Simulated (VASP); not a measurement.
# Dynamics of AlNi3 at finite temperature, part 2 of 3

Aim: follow AlNi3 in time and read averages from the run. The start is a computed cell from the Materials Project.

VASP 6.6.1; PBE, spin-polarised from a ferromagnetic start; plane waves and PAW (Ni, Al).

Still holding for the runs below: The magnetic state follows from one typed start and may not be the lowest.

So far. Step 2 (Relax the host): The run ended after 3 ionic steps, 0.032 eV below its first step, once forces and stress met EDIFFG = -0.02.

**3. Molecular dynamics**

System of this step: AlNi3. It takes space group Pm-3m (No. 221, cubic). Conventional cell: a = 3.564 Å, b = 3.564 Å, c = 3.564 Å, α = 90.00°, β = 90.00°, γ = 90.00°. Nearest to Ni lie 4 Al at 2.52 Å and 8 Ni at 2.52 Å. Nearest to Al lie 12 Ni at 2.52 Å. Farther neighbours are not listed.

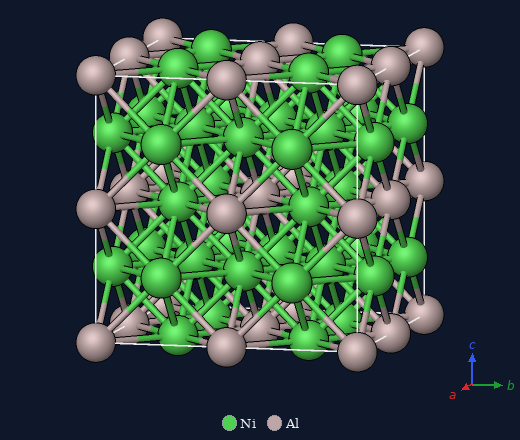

The cell of this step (nickel green, aluminium light grey). Some periodic images of atoms are drawn too.

Few k-points, a looser threshold and, at fixed cell, a modest cutoff make many steps affordable, at some cost in the accuracy of forces and more in that of pressure. The electronic smearing is set to the highest ionic temperature of the stage, and to no less than 300 K.

Input file INCAR:

```
SYSTEM = AlNi3
PREC = Normal
ENCUT = 230
EDIFF = 1E-04
NELM = 120
ISMEAR = -1
SIGMA = 0.1379
LREAL = Auto
ALGO = Fast
GGA = PE
NBANDS = 156
ISPIN = 2
MAGMOM = 1 1 1 1 1 1 1 1 1 1 1 1 1 1 1 1 1 1 1 1 1 1 1 1 0 0 0 0 0 0 0 0
LASPH = .TRUE.
LMAXMIX = 4
LWAVE = .FALSE.
LCHARG = .FALSE.
KPAR = 4
IBRION = 0
NSW = 210
POTIM = 2
TEBEG = 1600
TEEND = 1600
ISYM = 0
ISIF = 2
NELMIN = 4
MAXMIX = 40
NBLOCK = 1
RANDOM_SEED = 954495 0 0
NWRITE = 1
MDALGO = 2
SMASS = 1
```

Input file POSCAR:

```
AlNi3
1.0
    7.1280497996      0.0000000000      0.0000000000
    0.0000000000      7.1280497996      0.0000000000
    0.0000000000      0.0000000000      7.1280497996
Ni Al
24 8
Direct
    0.2500000000      0.2500000000      0.0000000000
    0.2500000000      0.2500000000      0.5000000000
    0.2500000000      0.7500000000      0.0000000000
    0.2500000000      0.7500000000      0.5000000000
    0.7500000000      0.2500000000      0.0000000000
    0.7500000000      0.2500000000      0.5000000000
    0.7500000000      0.7500000000      0.0000000000
    0.7500000000      0.7500000000      0.5000000000
    0.2500000000      0.0000000000      0.2500000000
    0.2500000000      0.0000000000      0.7500000000
    0.2500000000      0.5000000000      0.2500000000
    0.2500000000      0.5000000000      0.7500000000
    0.7500000000      0.0000000000      0.2500000000
    0.7500000000      0.0000000000      0.7500000000
    0.7500000000      0.5000000000      0.2500000000
    0.7500000000      0.5000000000      0.7500000000
    0.0000000000      0.2500000000      0.2500000000
    0.0000000000      0.2500000000      0.7500000000
    0.0000000000      0.7500000000      0.2500000000
    0.0000000000      0.7500000000      0.7500000000
    0.5000000000      0.2500000000      0.2500000000
    0.5000000000      0.2500000000      0.7500000000
    0.5000000000      0.7500000000      0.2500000000
    0.5000000000      0.7500000000      0.7500000000
    0.0000000000      0.0000000000      0.0000000000
    0.0000000000      0.0000000000      0.5000000000
    0.0000000000      0.5000000000      0.0000000000
    0.0000000000      0.5000000000      0.5000000000
    0.5000000000      0.0000000000      0.0000000000
    0.5000000000      0.0000000000      0.5000000000
    0.5000000000      0.5000000000      0.0000000000
    0.5000000000      0.5000000000      0.5000000000
```

Input file KPOINTS:

```
Automatic mesh
0
Monkhorst-Pack
2 2 2
0 0 0
```

The projector-augmented-wave data sets are Ni and Al (PBE family, release 64).

Started as:

```
> mpirun -np 4 vasp_std
```

Output:

```text
[banner, memory and clock lines left out]
running    4 mpi-ranks, on    1 nodes
 distrk:  each k-point on    1 cores,    4 groups
 distr:  one band on    1 cores,    1 groups

 POSCAR found type information on POSCAR NiAl
 POSCAR found :  2 types and      32 ions
 LDA part: xc-table for (Slater+PW92), standard interpolation
 POSCAR, INCAR and KPOINTS ok, starting setup
 FFT: planning ... GRIDC
 FFT: planning ... GRID_SOFT
 FFT: planning ... GRID
 WAVECAR not read
 prediction of wavefunctions initialized - no I/O
 entering main loop
       N       E                     dE             d eps       ncg     rms          rms(c)
DAV:   1     0.126335374480E+04    0.12634E+04   -0.65956E+04  2496   0.110E+03
DAV:   2    -0.885475046838E+02   -0.13519E+04   -0.12934E+04  2496   0.300E+02
DAV:   3    -0.203357510239E+03   -0.11481E+03   -0.10293E+03  2608   0.101E+02
DAV:   4    -0.207257366703E+03   -0.38999E+01   -0.38458E+01  2672   0.189E+01
DAV:   5    -0.207351647139E+03   -0.94280E-01   -0.94210E-01  2792   0.257E+00    0.580E+01
RMM:   6    -0.209671757383E+03   -0.23201E+01   -0.63056E+02  2496   0.967E+01    0.545E+01
RMM:   7    -0.172872284930E+03    0.36799E+02   -0.16817E+02  2496   0.539E+01    0.666E+00
RMM:   8    -0.173149442162E+03   -0.27716E+00   -0.20942E+00  2496   0.349E+00    0.476E+00
RMM:   9    -0.173528071301E+03   -0.37863E+00   -0.12113E+00  2496   0.389E+00    0.850E+00
RMM:  10    -0.173078467228E+03    0.44960E+00   -0.65811E-01  2496   0.314E+00    0.213E+00
RMM:  11    -0.173084248635E+03   -0.57814E-02   -0.18062E-01  2496   0.141E+00    0.211E+00
RMM:  12    -0.173061139953E+03    0.23109E-01   -0.56541E-02  2496   0.928E-01    0.900E-01
RMM:  13    -0.173058522376E+03    0.26176E-02   -0.15933E-02  2499   0.436E-01    0.618E-01
RMM:  14    -0.173059216956E+03   -0.69458E-03   -0.78450E-03  2497   0.314E-01    0.606E-01
RMM:  15    -0.173057133093E+03    0.20839E-02   -0.35345E-03  2496   0.224E-01    0.189E-01
RMM:  16    -0.173057258810E+03   -0.12572E-03   -0.13380E-03  2461   0.111E-01    0.172E-01
RMM:  17    -0.173057148000E+03    0.11081E-03   -0.48644E-04  1920   0.721E-02    0.795E-02
RMM:  18    -0.173057183438E+03   -0.35438E-04   -0.20715E-04  1421   0.434E-02
      1 T=  1600. E= -.16664585E+03 F= -.17305718E+03 E0= -.17211960E+03  EK= 0.64113E+01 SP= 0.00E+00 SK= 0.00E+00 mag=      0.040
 bond charge predicted
       N       E                     dE             d eps       ncg     rms          rms(c)
DAV:   1    -0.173009826376E+03    0.47322E-01   -0.31999E+01  2552   0.145E+01    0.727E-01
RMM:   2    -0.173052597287E+03   -0.42771E-01   -0.21845E-01  2496   0.196E+00    0.241E+00
RMM:   3    -0.173016092365E+03    0.36505E-01   -0.55225E-02  2496   0.916E-01    0.442E-01
RMM:   4    -0.173020773173E+03   -0.46808E-02   -0.18545E-02  2496   0.424E-01    0.101E+00
RMM:   5    -0.173013666332E+03    0.71068E-02   -0.11134E-02  2496   0.408E-01    0.197E-01
RMM:   6    -0.173014767161E+03   -0.11008E-02   -0.41054E-03  2496   0.211E-01    0.431E-01
RMM:   7    -0.173013430551E+03    0.13366E-02   -0.22014E-03  2496   0.186E-01    0.962E-02
RMM:   8    -0.173013455258E+03   -0.24707E-04   -0.39713E-04  1869   0.617E-02
      2 T=  1589. E= -.16664553E+03 F= -.17301346E+03 E0= -.17207573E+03  EK= 0.63679E+01 SP= -.75E-07 SK= 0.90E-13 mag=      0.006
[... from here on, the cycles between the ionic steps are left out ...]
      4 T=  1506. E= -.16664452E+03 F= -.17267266E+03 E0= -.17173358E+03  EK= 0.60330E+01 SP= -.50E-02 SK= 0.18E-03 mag=     -0.006
      7 T=  1262. E= -.16664183E+03 F= -.17162771E+03 E0= -.17068564E+03  EK= 0.50581E+01 SP= -.84E-01 SK= 0.12E-01 mag=      0.009
     10 T=   967. E= -.16664003E+03 F= -.17022625E+03 E0= -.16927973E+03  EK= 0.38758E+01 SP= -.40E+00 SK= 0.11E+00 mag=     -0.017
     13 T=   733. E= -.16663845E+03 F= -.16889236E+03 E0= -.16794110E+03  EK= 0.29361E+01 SP= -.12E+01 SK= 0.48E+00 mag=     -0.004
     16 T=   650. E= -.16663626E+03 F= -.16798848E+03 E0= -.16703341E+03  EK= 0.26049E+01 SP= -.25E+01 SK= 0.13E+01 mag=      0.001
     19 T=   773. E= -.16663345E+03 F= -.16760424E+03 E0= -.16664728E+03  EK= 0.30978E+01 SP= -.45E+01 SK= 0.24E+01 mag=      0.000
     22 T=  1117. E= -.16663069E+03 F= -.16747979E+03 E0= -.16652398E+03  EK= 0.44775E+01 SP= -.71E+01 SK= 0.35E+01 mag=      0.000
     25 T=  1655. E= -.16663091E+03 F= -.16713344E+03 E0= -.16618322E+03  EK= 0.66300E+01 SP= -.10E+02 SK= 0.39E+01 mag=     -0.001
     28 T=  2270. E= -.16663844E+03 F= -.16609306E+03 E0= -.16515337E+03  EK= 0.90950E+01 SP= -.13E+02 SK= 0.32E+01 mag=      0.001
     31 T=  2691. E= -.16665563E+03 F= -.16402990E+03 E0= -.16310449E+03  EK= 0.10783E+02 SP= -.15E+02 SK= 0.19E+01 mag=      0.005
     34 T=  2624. E= -.16665693E+03 F= -.16094887E+03 E0= -.16003636E+03  EK= 0.10514E+02 SP= -.17E+02 SK= 0.72E+00 mag=     -0.002
     37 T=  2289. E= -.16664157E+03 F= -.15812446E+03 E0= -.15721587E+03  EK= 0.91709E+01 SP= -.18E+02 SK= 0.20E+00 mag=     -0.006
     40 T=  2289. E= -.16664257E+03 F= -.15751509E+03 E0= -.15659748E+03  EK= 0.91720E+01 SP= -.18E+02 SK= 0.19E-01 mag=      0.009
     43 T=  2544. E= -.16665932E+03 F= -.15867202E+03 E0= -.15773849E+03  EK= 0.10193E+02 SP= -.18E+02 SK= 0.64E-01 mag=     -0.005
     46 T=  2457. E= -.16665413E+03 F= -.15947075E+03 E0= -.15852603E+03  EK= 0.98441E+01 SP= -.18E+02 SK= 0.49E+00 mag=      0.000
     49 T=  1951. E= -.16663554E+03 F= -.15923557E+03 E0= -.15829001E+03  EK= 0.78175E+01 SP= -.16E+02 SK= 0.10E+01 mag=      0.002
     52 T=  1443. E= -.16662776E+03 F= -.15882761E+03 E0= -.15788729E+03  EK= 0.57814E+01 SP= -.15E+02 SK= 0.11E+01 mag=     -0.001
     55 T=  1206. E= -.16662885E+03 F= -.15907320E+03 E0= -.15813915E+03  EK= 0.48330E+01 SP= -.13E+02 SK= 0.81E+00 mag=      0.000
     58 T=  1222. E= -.16663253E+03 F= -.16004403E+03 E0= -.15911560E+03  EK= 0.48956E+01 SP= -.12E+02 SK= 0.51E+00 mag=      0.000
     61 T=  1334. E= -.16663464E+03 F= -.16125271E+03 E0= -.16032980E+03  EK= 0.53447E+01 SP= -.11E+02 SK= 0.32E+00 mag=     -0.001
     64 T=  1405. E= -.16663380E+03 F= -.16219329E+03 E0= -.16127582E+03  EK= 0.56301E+01 SP= -.10E+02 SK= 0.21E+00 mag=      0.000
     67 T=  1399. E= -.16663068E+03 F= -.16271466E+03 E0= -.16180112E+03  EK= 0.56064E+01 SP= -.97E+01 SK= 0.14E+00 mag=     -0.000
     70 T=  1363. E= -.16662731E+03 F= -.16298320E+03 E0= -.16207067E+03  EK= 0.54624E+01 SP= -.92E+01 SK= 0.72E-01 mag=      0.000
     73 T=  1370. E= -.16662445E+03 F= -.16327746E+03 E0= -.16236240E+03  EK= 0.54882E+01 SP= -.89E+01 SK= 0.25E-01 mag=     -0.000
     76 T=  1474. E= -.16662310E+03 F= -.16384001E+03 E0= -.16291958E+03  EK= 0.59073E+01 SP= -.87E+01 SK= 0.49E-02 mag=     -0.000
     79 T=  1668. E= -.16662443E+03 F= -.16470010E+03 E0= -.16377318E+03  EK= 0.66842E+01 SP= -.86E+01 SK= 0.31E-02 mag=      0.000
     82 T=  1840. E= -.16662603E+03 F= -.16553764E+03 E0= -.16460526E+03  EK= 0.73732E+01 SP= -.85E+01 SK= 0.18E-01 mag=     -0.000
     85 T=  1871. E= -.16662416E+03 F= -.16600520E+03 E0= -.16507031E+03  EK= 0.74973E+01 SP= -.82E+01 SK= 0.69E-01 mag=      0.000
     88 T=  1765. E= -.16661993E+03 F= -.16612422E+03 E0= -.16518950E+03  EK= 0.70739E+01 SP= -.77E+01 SK= 0.14E+00 mag=     -0.000
     91 T=  1638. E= -.16661590E+03 F= -.16624335E+03 E0= -.16530909E+03  EK= 0.65647E+01 SP= -.71E+01 SK= 0.17E+00 mag=      0.000
     94 T=  1600. E= -.16661543E+03 F= -.16672222E+03 E0= -.16578713E+03  EK= 0.64105E+01 SP= -.65E+01 SK= 0.18E+00 mag=     -0.000
     97 T=  1660. E= -.16661662E+03 F= -.16761156E+03 E0= -.16667481E+03  EK= 0.66517E+01 SP= -.58E+01 SK= 0.19E+00 mag=     -0.000
    100 T=  1737. E= -.16661671E+03 F= -.16864563E+03 E0= -.16770687E+03  EK= 0.69598E+01 SP= -.52E+01 SK= 0.23E+00 mag=     -0.000
    103 T=  1741. E= -.16661538E+03 F= -.16950755E+03 E0= -.16856567E+03  EK= 0.69753E+01 SP= -.44E+01 SK= 0.30E+00 mag=      0.000
    106 T=  1637. E= -.16661332E+03 F= -.17001207E+03 E0= -.16906622E+03  EK= 0.65588E+01 SP= -.35E+01 SK= 0.36E+00 mag=     -0.000
    109 T=  1450. E= -.16661086E+03 F= -.17012469E+03 E0= -.16917508E+03  EK= 0.58101E+01 SP= -.26E+01 SK= 0.33E+00 mag=      0.000
    112 T=  1243. E= -.16660926E+03 F= -.16995810E+03 E0= -.16900638E+03  EK= 0.49819E+01 SP= -.18E+01 SK= 0.21E+00 mag=     -0.000
    115 T=  1078. E= -.16660854E+03 F= -.16968852E+03 E0= -.16873686E+03  EK= 0.43214E+01 SP= -.13E+01 SK= 0.62E-01 mag=      0.000
    118 T=   992. E= -.16660806E+03 F= -.16945904E+03 E0= -.16850908E+03  EK= 0.39764E+01 SP= -.11E+01 SK= 0.33E-03 mag=     -0.000
    121 T=   997. E= -.16660762E+03 F= -.16932859E+03 E0= -.16838094E+03  EK= 0.39964E+01 SP= -.14E+01 SK= 0.93E-01 mag=      0.000
    124 T=  1088. E= -.16660731E+03 F= -.16926196E+03 E0= -.16831652E+03  EK= 0.43595E+01 SP= -.20E+01 SK= 0.32E+00 mag=     -0.000
    127 T=  1248. E= -.16660693E+03 F= -.16916226E+03 E0= -.16821899E+03  EK= 0.50009E+01 SP= -.30E+01 SK= 0.60E+00 mag=      0.000
    130 T=  1456. E= -.16660659E+03 F= -.16893072E+03 E0= -.16798999E+03  EK= 0.58333E+01 SP= -.43E+01 SK= 0.79E+00 mag=     -0.001
    133 T=  1688. E= -.16660666E+03 F= -.16852880E+03 E0= -.16759102E+03  EK= 0.67658E+01 SP= -.57E+01 SK= 0.82E+00 mag=      0.002
    136 T=  1902. E= -.16660881E+03 F= -.16793158E+03 E0= -.16699623E+03  EK= 0.76233E+01 SP= -.70E+01 SK= 0.65E+00 mag=     -0.002
    139 T=  2010. E= -.16661152E+03 F= -.16702939E+03 E0= -.16609498E+03  EK= 0.80562E+01 SP= -.80E+01 SK= 0.40E+00 mag=      0.001
    142 T=  1941. E= -.16661079E+03 F= -.16574669E+03 E0= -.16481040E+03  EK= 0.77790E+01 SP= -.88E+01 SK= 0.20E+00 mag=     -0.001
    145 T=  1766. E= -.16660634E+03 F= -.16438003E+03 E0= -.16343969E+03  EK= 0.70784E+01 SP= -.94E+01 SK= 0.11E+00 mag=     -0.000
    148 T=  1675. E= -.16660369E+03 F= -.16353920E+03 E0= -.16259423E+03  EK= 0.67134E+01 SP= -.99E+01 SK= 0.74E-01 mag=     -0.000
    151 T=  1743. E= -.16660650E+03 F= -.16341290E+03 E0= -.16246551E+03  EK= 0.69846E+01 SP= -.10E+02 SK= 0.50E-01 mag=      0.001
    154 T=  1864. E= -.16660799E+03 F= -.16359595E+03 E0= -.16265067E+03  EK= 0.74701E+01 SP= -.10E+02 SK= 0.16E-01 mag=      0.000
    157 T=  1926. E= -.16660763E+03 F= -.16374297E+03 E0= -.16280355E+03  EK= 0.77169E+01 SP= -.11E+02 SK= 0.35E-03 mag=      0.000
    160 T=  1873. E= -.16660600E+03 F= -.16369999E+03 E0= -.16276764E+03  EK= 0.75063E+01 SP= -.10E+02 SK= 0.28E-01 mag=      0.000
    163 T=  1716. E= -.16660288E+03 F= -.16344009E+03 E0= -.16251445E+03  EK= 0.68771E+01 SP= -.10E+02 SK= 0.69E-01 mag=     -0.000
    166 T=  1528. E= -.16660030E+03 F= -.16310469E+03 E0= -.16218452E+03  EK= 0.61244E+01 SP= -.97E+01 SK= 0.76E-01 mag=      0.000
    169 T=  1398. E= -.16659808E+03 F= -.16291872E+03 E0= -.16200201E+03  EK= 0.56036E+01 SP= -.93E+01 SK= 0.43E-01 mag=      0.000
    172 T=  1394. E= -.16659705E+03 F= -.16310525E+03 E0= -.16218912E+03  EK= 0.55853E+01 SP= -.91E+01 SK= 0.12E-01 mag=     -0.000
    175 T=  1518. E= -.16659787E+03 F= -.16369518E+03 E0= -.16277631E+03  EK= 0.60818E+01 SP= -.90E+01 SK= 0.14E-02 mag=     -0.000
    178 T=  1675. E= -.16659876E+03 F= -.16437698E+03 E0= -.16345237E+03  EK= 0.67132E+01 SP= -.89E+01 SK= 0.15E-02 mag=      0.000
    181 T=  1768. E= -.16659736E+03 F= -.16485789E+03 E0= -.16392690E+03  EK= 0.70857E+01 SP= -.88E+01 SK= 0.10E-01 mag=      0.000
    184 T=  1772. E= -.16659540E+03 F= -.16511013E+03 E0= -.16417436E+03  EK= 0.70990E+01 SP= -.86E+01 SK= 0.35E-01 mag=     -0.000
    187 T=  1717. E= -.16659318E+03 F= -.16525640E+03 E0= -.16431914E+03  EK= 0.68798E+01 SP= -.83E+01 SK= 0.66E-01 mag=      0.000
    190 T=  1646. E= -.16659108E+03 F= -.16541226E+03 E0= -.16447591E+03  EK= 0.65959E+01 SP= -.79E+01 SK= 0.88E-01 mag=     -0.000
    193 T=  1593. E= -.16658883E+03 F= -.16565866E+03 E0= -.16472395E+03  EK= 0.63833E+01 SP= -.74E+01 SK= 0.94E-01 mag=     -0.000
    196 T=  1585. E= -.16658703E+03 F= -.16607738E+03 E0= -.16514384E+03  EK= 0.63518E+01 SP= -.70E+01 SK= 0.90E-01 mag=     -0.000
    199 T=  1631. E= -.16658597E+03 F= -.16671337E+03 E0= -.16578049E+03  EK= 0.65363E+01 SP= -.65E+01 SK= 0.92E-01 mag=      0.000
    202 T=  1706. E= -.16658563E+03 F= -.16751005E+03 E0= -.16657765E+03  EK= 0.68357E+01 SP= -.60E+01 SK= 0.11E+00 mag=     -0.000
    205 T=  1757. E= -.16658562E+03 F= -.16831323E+03 E0= -.16738134E+03  EK= 0.70392E+01 SP= -.55E+01 SK= 0.16E+00 mag=      0.000
    208 T=  1724. E= -.16658419E+03 F= -.16890370E+03 E0= -.16797192E+03  EK= 0.69095E+01 SP= -.48E+01 SK= 0.22E+00 mag=     -0.000
    209 T=  1690. E= -.16658333E+03 F= -.16902544E+03 E0= -.16809370E+03  EK= 0.67739E+01 SP= -.46E+01 SK= 0.24E+00 mag=      0.000
 bond charge predicted
 prediction of wavefunctions
       N       E                     dE             d eps       ncg     rms          rms(c)
DAV:   1    -0.169107176703E+03   -0.81747E-01   -0.15985E-02  4720   0.225E+00    0.617E-02
RMM:   2    -0.169107573061E+03   -0.39636E-03   -0.36206E-03  2496   0.215E-01    0.674E-02
RMM:   3    -0.169107596854E+03   -0.23793E-04   -0.52134E-04  2191   0.776E-02    0.226E-02
RMM:   4    -0.169107607592E+03   -0.10739E-04   -0.12788E-04  1335   0.359E-02
    210 T=  1646. E= -.16658235E+03 F= -.16910761E+03 E0= -.16817584E+03  EK= 0.65973E+01 SP= -.43E+01 SK= 0.25E+00 mag=      0.000
 bond charge predicted
 prediction of wavefunctions
 wavefunctions rotated
```

The job ended after 1.7 h (4 MPI ranks of AMD EPYC 7R43, shared host; peak memory 1.6 GiB).

(Part 2 of 3 ends here.)

[Lines on the potential files, build, host, timing and source positions are cut from VASP's logs without a mark.]

[Logs are printed without paths, hosts, clocks, repeated set-up lines and the standing remarks that a program may print on its own settings, such as how far it seeks lower states.]

[Hosts, paths, dates, database ids (printed as entryN), source tags and the programs' standing remarks are cut or masked in the printed files.]

[Runs that stopped without an error message from VASP are left out.]
